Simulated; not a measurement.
# Neighbours in Al₁₂W, shell by shell

Al₁₂W (space group Im3̄, No. 204); a = 7.539 Å. The picture shows the structure after relaxing cell and atoms with PBEsol.

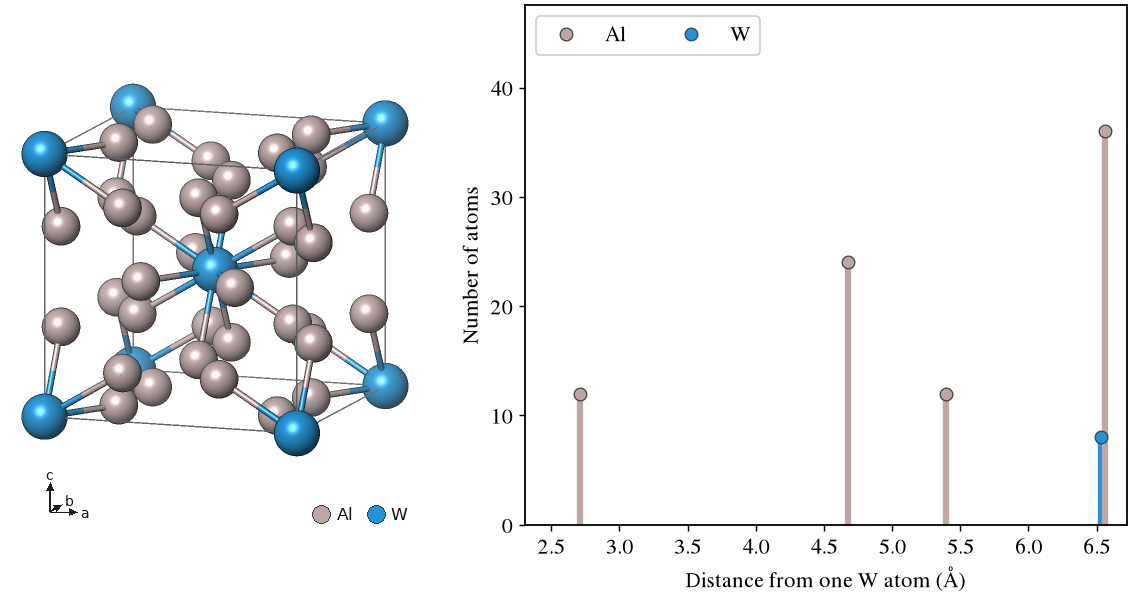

Counting outward from one W, the atoms come in shells: 12 Al at 2.72 Å, 24 Al at 4.68 Å, 12 Al at 5.40 Å and 8 W at 6.53 Å. These are the distances at which a pair distribution function of the crystal peaks. The nearest other W atoms lie 6.53 Å away, 2.40 times as far as the first shell.

| distance (Å) | element | atoms |
| --- | --- | --- |
| 2.715 | Al | 12 |
| 4.680 | Al | 24 |
| 5.397 | Al | 12 |
| 6.529 | W | 8 |
| 6.561 | Al | 36 |

Whether Al₁₂W takes this structure at room conditions isn't tested here.

Measured cost: 33 s on 1 thread of Arm Neoverse V2, shared host (cell relaxation, PBEsol, Al12W, 13 atoms, k-mesh 7×7×7, cutoff 420 eV).
